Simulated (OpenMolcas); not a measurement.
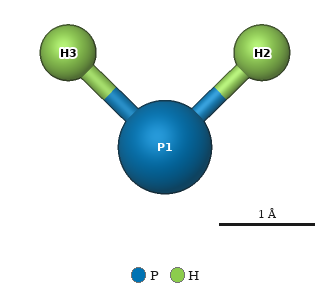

Figure 1. The structure as given in the input (ball-and-stick view, seen on its broad side; atoms are numbered from 1 in the order of the input). Bond lengths as drawn: H–P 1.42 Å.

Single-point calculation of PH₂ (part 1 of 3)

The run: single-point calculation of PH₂, multiplicity 2, SMILES [PH2]. Method and program: B86PBE/def2-TZVP, UKS (OpenMolcas 26.06).

The geometry comes from this level: PBE0-D4/def2-TZVP.

## Input
```
>>> EXPORT MOLCAS_PRINT=2

&GATEWAY
  BASLIB = $CurrDir
  COORD
  3
  bohr
  P      0.99348572    -0.58462457     0.48794618
  H      0.21663820     1.98702812     0.33400909
  H     -1.21012392    -1.40240355    -0.82197417
  BASIS = def2-TZVP
  GROUP = NoSym

&SEWARD

&SCF
  UHF
  SPIN = 2
  KSDFT = B86PBE
  THRESHOLDS = 0.0001 0.1 0.1 1
  PRORBITALS = 0
```

Machine: 1 thread of AMD EPYC (Zen 5), 176 GiB of memory available, shared host.

Launched with:
```bash
export MOLCAS_MEM=1860
pymolcas job.inp > job.log
```

## Log
```
--- Start Module: gateway ---

                                              &GATEWAY

                       available to each process: 1.9 GB of memory, 1 thread

 Basis Set     1 Label: P.DEF2-TZVP
 Basis set is read from library:.
 basistype.tbl is not found

 Basis Set     2 Label: H.DEF2-TZVP
 Basis set is read from library:.
 basistype.tbl is not found

++    Symmetry information:
      ---------------------

                    Character Table for C1

                             E
                    a        1  x, y, xy, Rz, z, xz, Ry, yz, Rx, I
--

++    Basis set information:
      ----------------------

      Basis set label: P.DEF2-TZVP.........

      Electronic valence basis set:
      ------------------
      Associated Effective Charge  15.000000 au
      Associated Actual Charge     15.000000 au
      Nuclear Model: Point charge

      Shell  nPrim  nBasis  Cartesian Spherical Contaminant
         s      14       5        X
         p       9       5        X
         d       3       2                 X
         f       1       1                 X

      Basis set label: H.DEF2-TZVP.........

      Electronic valence basis set:
      ------------------
      Associated Effective Charge   1.000000 au
      Associated Actual Charge      1.000000 au
      Nuclear Model: Point charge

      Shell  nPrim  nBasis  Cartesian Spherical Contaminant
         s       5       3        X
         p       1       1        X
--

++    Molecular structure info:
      -------------------------

                    ************************************************
                    **** Cartesian Coordinates / bohr, angstrom ****
                    ************************************************

     Center  Label                x              y              z                     x              y              z
        1      P1               0.993486      -0.584625       0.487946              0.525730      -0.309370       0.258210
        2      H2               0.216638       1.987028       0.334009              0.114640       1.051490       0.176750
        3      H3              -1.210124      -1.402404      -0.821974             -0.640370      -0.742120      -0.434970

                    ***************************************
                    *    InterNuclear Distances / bohr    *
                    ***************************************

               1 P1            2 H2            3 H3
    1 P1       0.000000
    2 H2       2.690834        0.000000
    3 H3       2.690827        3.854892        0.000000

                    *******************************************
                    *    InterNuclear Distances / angstrom    *
                    *******************************************

               1 P1            2 H2            3 H3
    1 P1       0.000000
    2 H2       1.423928        0.000000
    3 H3       1.423924        2.039921        0.000000

                    **************************************
                    *    Valence Bond Angles / degree    *
                    **************************************
                          Atom centers                 Phi
                      2 H2       1 P1       3 H3        91.50
--

            Nuclear Potential Energy             11.40838569 au

--- Stop Module: gateway /rc=_RC_ALL_IS_WELL_ ---

--- Start Module: seward ---

                                              &SEWARD

                       available to each process: 1.9 GB of memory, 1 thread

               SEWARD will generate:
                  Multipole Moment integrals up to order  2
                  Kinetic Energy integrals
                  Nuclear Attraction integrals (point charge)
                  One-Electron Hamiltonian integrals
                  Velocity integrals
                  Orbital angular momentum around (  0.9024  -0.5310   0.4432 )
                  Velocity quadrupole around (  0.9024  -0.5310   0.4432 )
                  Two-Electron Repulsion integrals

                   Integrals are discarded if absolute value <: 1.00E-14
                   Integral cutoff threshold is set to       <: 1.00E-16

            Nuclear Potential Energy             11.40838569 au

      Basis set specifications :
      Symmetry species         a
      Basis functions           49

--- Stop Module: seward /rc=_RC_ALL_IS_WELL_ ---

--- Start Module: scf ---

                                                &SCF

                       available to each process: 1.9 GB of memory, 1 thread

++    Input section:
      --------------

      Header of the integral files:

      Cartesian coordinates in angstrom:
      -----------------------------------------------------
      No.  Label        X            Y            Z
      -----------------------------------------------------
       1   P1         0.52573000  -0.30937000   0.25821000
       2   H2         0.11464000   1.05149000   0.17675000
       3   H3        -0.64037000  -0.74212000  -0.43497000
      -----------------------------------------------------
      Nuclear repulsion energy =   11.40838569
--

++    Orbital specifications:
      -----------------------

      Symmetry species               1
                                     a
      Frozen orbitals                0
      Occupied orbitals alpha        9
      Occupied orbitals beta         8
      Secondary orbitals alpha      40
      Secondary orbitals beta       41
      Deleted orbitals               0
      Total number of orbitals      49
      Number of basis functions     49
--

      Molecular charge                           0.000

      Numerical integration parameters
      --------------------------------
      Radial quadrature type:                         MHL
      Size of radial grid:                            75
      Lebedev angular grid:                           29
      Angular grid pruned with the crowding factor:  3.00E+00
                                 and fading factor:  6.00E+00
      Screening threshold for integral computation:   1.00E-11
      Radial quadrature accuracy:                     1.00E-25
      Maximum batch size:                             128
      AO values are stored on disk
      The same grid will be used for all iterations.

      DFT functional specifications
      -----------------------------
      Using Libxc version: 6.2.2
      Please cite the following reference:
      S. Lehtola, C. Steigemann, M. J.T. Oliveira, and M. A.L. Marques.,  SoftwareX 7, 1–5 (2018) doi:10.1016/j.softx.2017.11.002

      * Becke 86
      * Perdew, Burke & Ernzerhof
        - J. P. Perdew, K. Burke, and M. Ernzerhof.,  Phys. Rev. Lett. 77, 3865 (1996) doi:10.1103/PhysRevLett.77.3865
        - J. P. Perdew, K. Burke, and M. Ernzerhof.,  Phys. Rev. Lett. 78, 1396 (1997) doi:10.1103/PhysRevLett.78.1396

++    Optimization specifications:
      ----------------------------

      SCF Algorithm: Conventional USCF
      D(i)-D(i-1) density differences are used
      Number of density matrices in core                 5
      Maximum number of NDDO SCF iterations            400
      Maximum number of HF SCF iterations              400
      Threshold for SCF energy change             1.00E-04
      Threshold for density matrix                1.00E-01
      Threshold for Fock matrix                   1.00E-01
      Threshold for linear dependence             1.00E-09
      Threshold at which DIIS is turned on        1.50E-01
      Maximum depth in the DIIS procedure                5
      Maximum depth in the BFGS Hessian update          30
      Threshold at which QNR/C2DIIS is turned on  7.50E-02
      Threshold for Norm(delta) (QNR/C2DIIS)      1.00E+00
      All orbitals punched on: UHFORB
--

      Input vectors read from INPORB
      Orbital file label: *Guess orbitals

++ Convergence information
                               UHF B86PBE     iterations: Energy and convergence statistics

Iter     Tot. B86PBE     One-elec.       Two-elec.     Energy      Max Dij or  Max Fij      DNorm      TNorm      AccCon     Time
         Energy          Energy          Energy        Change      Delta Norm                                                in Sec.
   1  -342.397230222  -517.919050858   164.113434950   0.00E+00    3.43E-01*   2.46E-01*    4.79E+00   1.07E+02   None         0.
   2  -342.470358177  -521.111897654   167.233153790  -7.31E-02*   2.38E-01*   6.22E-02     1.11E+00   1.09E+02   EDIIS        0.
   3  -342.487084403  -518.445489663   164.550019573  -1.67E-02*   4.31E-02    2.79E-02     7.31E-01   1.08E+02   EDIIS        0.
   4  -342.504821142  -519.810126084   165.896919256  -1.77E-02*   1.13E-02    5.13E-03     1.46E-01   1.08E+02   c2DIIS       0.
   5  -342.505597698  -519.676379376   165.762395991  -7.77E-04*   2.85E-02    2.24E-03     3.30E-02   1.08E+02   QNRc2DIIS    0.
   6  -342.505582631  -519.539546053   165.625577735   1.51E-05*   1.53E-02    2.59E-03     3.79E-02   1.08E+02   QNRc2DIIS    0.
   7  -342.505639465  -519.614841750   165.700816599  -5.68E-05    5.45E-04    1.65E-04     2.02E-02   1.08E+02   QNRc2DIIS    0.

       Convergence after   7 Iterations
--

 *****************************************************************************************************************************
 *                                             SCF/KS-DFT Program, Final results                                             *
 *                                                       Final Results                                                       *
 *****************************************************************************************************************************

::    Total KS-DFT energy                            -342.5056394646
      One-electron energy                            -519.6148417501
      Two-electron energy                             165.7008165991
      Nuclear repulsion energy                         11.4083856864
      Kinetic energy (interpolated)                   341.7633291226
      Virial theorem                                    1.0021720011
      Total spin, S(S+1)                                0.7556656622
      Total spin, S                                     0.5028288300
      Max non-diagonal density matrix element           0.0002044124
      Max non-diagonal Fock matrix element              0.0000619949

      No orbitals printed
      No orbitals printed

++    Molecular charges:
      ------------------

      Mulliken charges per centre
      ---------------------------

                            P1                      H2                      H3
                     alpha        beta       alpha        beta       alpha        beta
      Total        8.1058      7.0446      0.4471      0.4777      0.4471      0.4777
      Total             15.1504                  0.9248                  0.9248

      Charge           -0.1504                  0.0752                  0.0752

      Total electronic charge=   17.000000

      Total            charge=   -0.000000
--

++    Molecular orbitals:
      -------------------

      Title: Natural orbitals

      Molecular orbitals for symmetry species 1: a

          Orbital            1         2         3         4         5         6         7         8         9        10
          Energy          -76.3434   -6.3175   -4.5301   -4.5267   -4.5323   -0.3847   -0.3469   -0.4532   -0.1842    0.2175
          Occ. No.          2.0000    2.0000    2.0000    2.0000    2.0000    1.9998    1.9996    1.9977    1.0000    0.0023
```

Timing: the OpenMolcas run behind this (3 atoms in its input) needed 2.1 s (wall time) on one thread of AMD EPYC 9R45 (Zen 5). The machine was shared, so the time is rough.
